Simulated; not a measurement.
# C24H18O8S4: one molecule under many settings, part 2 of 2

Gaussian basis; the settings change from run to run. The steps go on from the part before.

### Step 4. wB97M-V/def2-SVP

Set apart from the defaults: atoms shaken by 0.03 Å, density fitting with def2-universal-jkfit, a point charge of 1.00 e beside it.

Contents of in.yaml:

```yaml
crystal:
  periodic: [false, false, false]
  atoms:
    - {symbol: C, position_ang: [-6.232067, 3.185210, -0.183036]}
    - {symbol: S, position_ang: [-4.484060, 3.158151, 0.023552]}
    - {symbol: C, position_ang: [-4.450893, 1.350970, -0.102194]}
    - {symbol: C, position_ang: [-3.209712, 0.634856, 0.063877]}
    - {symbol: S, position_ang: [-1.672870, 1.268756, -0.578198]}
    - {symbol: C, position_ang: [-0.745315, -0.015762, 0.005226]}
    - {symbol: C, position_ang: [0.731871, -0.094441, -0.161110]}
    - {symbol: S, position_ang: [1.660819, -1.422387, 0.473983]}
    - {symbol: C, position_ang: [3.145852, -0.696245, -0.209824]}
    - {symbol: C, position_ang: [4.497306, -1.417811, 0.021812]}
    - {symbol: S, position_ang: [4.538081, -3.126286, -0.031957]}
    - {symbol: C, position_ang: [6.288617, -3.075628, 0.272672]}
    - {symbol: C, position_ang: [6.677535, -1.781154, 0.478457]}
    - {symbol: C, position_ang: [5.658002, -0.841491, 0.303968]}
    - {symbol: O, position_ang: [5.888922, 0.536418, 0.511659]}
    - {symbol: C, position_ang: [7.318573, 0.859255, 0.386398]}
    - {symbol: C, position_ang: [8.138771, -0.073448, 1.240896]}
    - {symbol: O, position_ang: [8.053491, -1.451606, 0.699926]}
    - {symbol: C, position_ang: [2.945103, 0.418837, -0.854149]}
    - {symbol: C, position_ang: [1.513652, 0.793778, -0.806773]}
    - {symbol: O, position_ang: [1.088708, 1.999241, -1.391123]}
    - {symbol: C, position_ang: [1.987110, 2.543797, -2.309375]}
    - {symbol: C, position_ang: [3.378766, 2.561877, -1.708215]}
    - {symbol: O, position_ang: [3.878138, 1.285333, -1.459606]}
    - {symbol: C, position_ang: [-1.497898, -0.942479, 0.682928]}
    - {symbol: C, position_ang: [-2.925870, -0.571849, 0.643537]}
    - {symbol: O, position_ang: [-3.829963, -1.311554, 1.322882]}
    - {symbol: C, position_ang: [-3.396105, -2.675999, 1.551375]}
    - {symbol: C, position_ang: [-1.950612, -2.627719, 2.118344]}
    - {symbol: O, position_ang: [-1.070526, -2.109463, 1.279149]}
    - {symbol: C, position_ang: [-5.669292, 0.827382, -0.311829]}
    - {symbol: C, position_ang: [-6.707616, 1.864995, -0.313397]}
    - {symbol: O, position_ang: [-8.011306, 1.533108, -0.537845]}
    - {symbol: C, position_ang: [-8.261092, 0.193359, -0.986958]}
    - {symbol: C, position_ang: [-7.363173, -0.763275, -0.258362]}
    - {symbol: O, position_ang: [-5.938978, -0.439504, -0.425728]}
    - {symbol: H, position_ang: [-6.713002, 4.132990, -0.259132]}
    - {symbol: H, position_ang: [6.868158, -4.023907, 0.362990]}
    - {symbol: H, position_ang: [7.655048, 0.877998, -0.680933]}
    - {symbol: H, position_ang: [7.351789, 1.907174, 0.722240]}
    - {symbol: H, position_ang: [7.842712, -0.117012, 2.304454]}
    - {symbol: H, position_ang: [9.194000, 0.203110, 1.101745]}
    - {symbol: H, position_ang: [1.662238, 3.586876, -2.516283]}
    - {symbol: H, position_ang: [1.982693, 1.985914, -3.247182]}
    - {symbol: H, position_ang: [3.395734, 3.103764, -0.725046]}
    - {symbol: H, position_ang: [4.146542, 2.989638, -2.390822]}
    - {symbol: H, position_ang: [-3.415566, -3.234417, 0.654407]}
    - {symbol: H, position_ang: [-4.118198, -3.113773, 2.255984]}
    - {symbol: H, position_ang: [-1.899432, -2.104606, 3.037443]}
    - {symbol: H, position_ang: [-1.622606, -3.652639, 2.346474]}
    - {symbol: H, position_ang: [-9.281709, 0.026961, -0.846828]}
    - {symbol: H, position_ang: [-7.975807, 0.188715, -2.111106]}
    - {symbol: H, position_ang: [-7.661547, -0.721329, 0.852360]}
    - {symbol: H, position_ang: [-7.528091, -1.750635, -0.639845]}
basis:
  gaussian: {orbitals: def2-SVP, fitting: {mean_field: def2-universal-jkfit}, point_charges: [{charge: 1.00, position_ang: [12.553, 0.380, 0.521]}]}
hamiltonian: {xc: {name: wB97M-V}}
scf: {omitted_lower_state_checks: [starts]}
```

Run with:

```console
> dft run in.yaml --threads 2 --pin off --events-out ev --progress --plain --max-ram 32768MiB --backend cuda --devices 0, --max-vram 18GiB
```

The log of the run, cut to the lines that bear on the results:

```text
Functional definition: wB97M-V
  name "wB97M-V"
  cite "Mardirossian & Head-Gordon, J. Chem. Phys. 144, 214110 (2016) doi:10.1063/1.4952647"
  cite "Becke, J. Chem. Phys. 107, 8554 (1997) doi:10.1063/1.475007"
  cite "Vydrov & Van Voorhis, J. Chem. Phys. 133, 244103 (2010) doi:10.1063/1.3521275"
  # Of w^i u^j: cxij and so on, Table III.
[...]
  gx(w, u) = 1 - cx + cx01*u + cx10*w
  gss(w, u) = css00 + css04*u^4 + css10*w + css20*w^2 + css43*w^4*u^3
  gos(w, u) = cos00 + cos10*w + (cos20 + cos21*u)*w^2 + (cos60 + cos61*u)*w^6
[...]
      + integral(e_c_pw_mod_opposite_spin*gos(b97_w_opposite, b97_u_opposite)) + vv10(b, c)
[...]
3252 factors; integrals over basis functions are off by at most 2.5e-1 eV
3252 factors; integrals over basis functions are off by at most 3.4e-7 eV
[...]
mean field -84833.89921524 eV, -3117.5882936780 hartree, gradient 5.3e-5 eV, S^2 0.000000; 0 other end points of the search recorded, 0 dependent functions left out
reference -84833.89932799 eV, -3117.5882978212 hartree; 145, 145 occupied and 465, 465 virtual orbitals, 3252 factors
Total energy: -84833.89932799 eV, -3117.5882978212 hartree
Checks for a lower state left out: starts
```

It took 20 s on 1 × H100 (card shared with other runs) with 2 threads of AMD EPYC 7R13, shared host; peak host memory 1.4 GiB.

### Step 5. rPW86-PBE/def2-SVP

This run has density fitting with def2-universal-jkfit, a point charge of 2.00 e beside it, D3(BJ) dispersion, the search for lower states set to off.

Contents of in.yaml:

```yaml
crystal:
  periodic: [false, false, false]
  atoms:
    - {symbol: C, position_ang: [-6.203207, 3.139087, -0.197231]}
    - {symbol: S, position_ang: [-4.487308, 3.109340, 0.047769]}
    - {symbol: C, position_ang: [-4.412556, 1.356908, -0.061341]}
    - {symbol: C, position_ang: [-3.162549, 0.655244, 0.077695]}
    - {symbol: S, position_ang: [-1.674428, 1.331296, -0.572796]}
    - {symbol: C, position_ang: [-0.705010, -0.015397, 0.011512]}
    - {symbol: C, position_ang: [0.716139, -0.079380, -0.159179]}
    - {symbol: S, position_ang: [1.691887, -1.401999, 0.469306]}
    - {symbol: C, position_ang: [3.183117, -0.715129, -0.161539]}
    - {symbol: C, position_ang: [4.447817, -1.374460, 0.040913]}
    - {symbol: S, position_ang: [4.597824, -3.122805, -0.047856]}
    - {symbol: C, position_ang: [6.297337, -3.081433, 0.293567]}
    - {symbol: C, position_ang: [6.740998, -1.781739, 0.449709]}
    - {symbol: C, position_ang: [5.691456, -0.809409, 0.316347]}
    - {symbol: O, position_ang: [5.901800, 0.525796, 0.499735]}
    - {symbol: C, position_ang: [7.284223, 0.866887, 0.405152]}
    - {symbol: C, position_ang: [8.140137, -0.095141, 1.219454]}
    - {symbol: O, position_ang: [8.034069, -1.430379, 0.720852]}
    - {symbol: C, position_ang: [2.921980, 0.488615, -0.813392]}
    - {symbol: C, position_ang: [1.541704, 0.846417, -0.799511]}
    - {symbol: O, position_ang: [1.064351, 1.986022, -1.384200]}
    - {symbol: C, position_ang: [1.999739, 2.555866, -2.303722]}
    - {symbol: C, position_ang: [3.404029, 2.567427, -1.711342]}
    - {symbol: O, position_ang: [3.864049, 1.241198, -1.451526]}
    - {symbol: C, position_ang: [-1.531221, -0.942527, 0.649045]}
    - {symbol: C, position_ang: [-2.905719, -0.565942, 0.699163]}
    - {symbol: O, position_ang: [-3.843319, -1.315651, 1.347286]}
    - {symbol: C, position_ang: [-3.395546, -2.651352, 1.578514]}
    - {symbol: C, position_ang: [-1.978572, -2.667073, 2.139468]}
    - {symbol: O, position_ang: [-1.056746, -2.096917, 1.206593]}
    - {symbol: C, position_ang: [-5.692369, 0.844499, -0.267068]}
    - {symbol: C, position_ang: [-6.707442, 1.859344, -0.332682]}
    - {symbol: O, position_ang: [-8.028050, 1.563552, -0.525148]}
    - {symbol: C, position_ang: [-8.222925, 0.233753, -1.011792]}
    - {symbol: C, position_ang: [-7.355138, -0.763281, -0.254857]}
    - {symbol: O, position_ang: [-5.969204, -0.479570, -0.443553]}
    - {symbol: H, position_ang: [-6.758752, 4.081918, -0.235103]}
    - {symbol: H, position_ang: [6.887427, -4.000670, 0.370279]}
    - {symbol: H, position_ang: [7.607322, 0.850811, -0.661954]}
    - {symbol: H, position_ang: [7.383625, 1.900865, 0.790336]}
    - {symbol: H, position_ang: [7.824620, -0.062012, 2.288581]}
    - {symbol: H, position_ang: [9.210982, 0.182002, 1.158107]}
    - {symbol: H, position_ang: [1.650074, 3.585276, -2.514847]}
    - {symbol: H, position_ang: [1.996490, 1.973801, -3.254302]}
    - {symbol: H, position_ang: [3.411368, 3.163132, -0.768943]}
    - {symbol: H, position_ang: [4.122971, 3.019691, -2.422524]}
    - {symbol: H, position_ang: [-3.431405, -3.233547, 0.628365]}
    - {symbol: H, position_ang: [-4.105015, -3.104149, 2.298778]}
    - {symbol: H, position_ang: [-1.945740, -2.098779, 3.097702]}
    - {symbol: H, position_ang: [-1.638286, -3.704007, 2.327937]}
    - {symbol: H, position_ang: [-9.298082, 0.002368, -0.877703]}
    - {symbol: H, position_ang: [-7.982036, 0.188095, -2.099702]}
    - {symbol: H, position_ang: [-7.603998, -0.734416, 0.831742]}
    - {symbol: H, position_ang: [-7.522911, -1.792045, -0.630086]}
basis:
  gaussian: {orbitals: def2-SVP, fitting: {mean_field: def2-universal-jkfit}, point_charges: [{charge: 2.00, position_ang: [13.887, -0.697, 0.184]}]}
hamiltonian: {xc: {name: rPW86-PBE}, dispersion: d3bj}
scf: {lower_state_search: off}
```

Same command.

The log of the run, cut to the lines that bear on the results:

```text
Functional definition: rPW86-PBE
  name "rPW86-PBE"
  cite "Murray, Lee & Langreth, J. Chem. Theory Comput. 5, 2754 (2009) doi:10.1021/ct900365q"
  cite "Perdew, Burke & Ernzerhof, Phys. Rev. Lett. 77, 3865 (1996) doi:10.1103/PhysRevLett.77.3865"
  parent pbe
[...]
3252 factors; integrals over basis functions are off by at most 2.2e-1 eV
[...]
mean field -84975.76274958 eV, -3122.8016824062 hartree, gradient 7.6e-6 eV, S^2 0.000000; 0 other end points of the search recorded, 0 dependent functions left out
reference -84975.76302559 eV, -3122.8016925494 hartree; 145, 145 occupied and 465, 465 virtual orbitals, 3252 factors
Total energy: -84978.05277362 eV, -3122.8858392376 hartree
Checks for a lower state left out: stability, starts, cluster_reference, orbital_swaps, neighbouring_geometries, increment
```

It took 10 s on 1 × H100 (card shared with other runs) with 2 threads of AMD EPYC 7R13, shared host; peak host memory 1.1 GiB.

### Step 6. The runs in one table

| level | charge | multiplicity | geometry | functions | energy (eV) | time |
| --- | --- | --- | --- | --- | --- | --- |
| BHLYP/6-31G* | 0 | 1 | relaxed | 592 | -84871.427 | 19 s |
| PBE0/6-31G | 0 | 1 | shaken | 376 | -84756.138 | 15 s |
| wB97M-V/def2-SVP | 0 | 1 | shaken, point charge | 610 | -84833.899 | 20 s |
| rPW86-PBE/def2-SVP | 0 | 1 | relaxed, point charge | 610 | -84978.053 | 10 s |

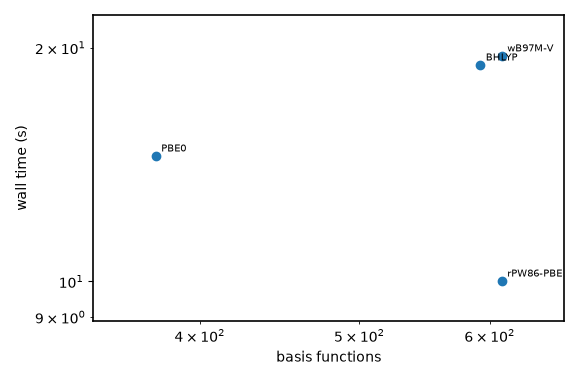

Wall time against the number of basis functions (shared host).

### Step 7. Results

What follows sums up all 2 parts.

| quantity | value |
| --- | --- |
| runs | 4 |
| quickest | rPW86-PBE/def2-SVP, 10 s |
| slowest | wB97M-V/def2-SVP, 20 s |

In words: The runs differ in state or geometry as well as level, so their energies can't be set against each other. The times lie within a factor of two. At the PBE-D4/def2-SVP geometry and in the same state, runs without warnings or point charges leave forces up to 1.35 eV/Å (BHLYP/6-31G*).
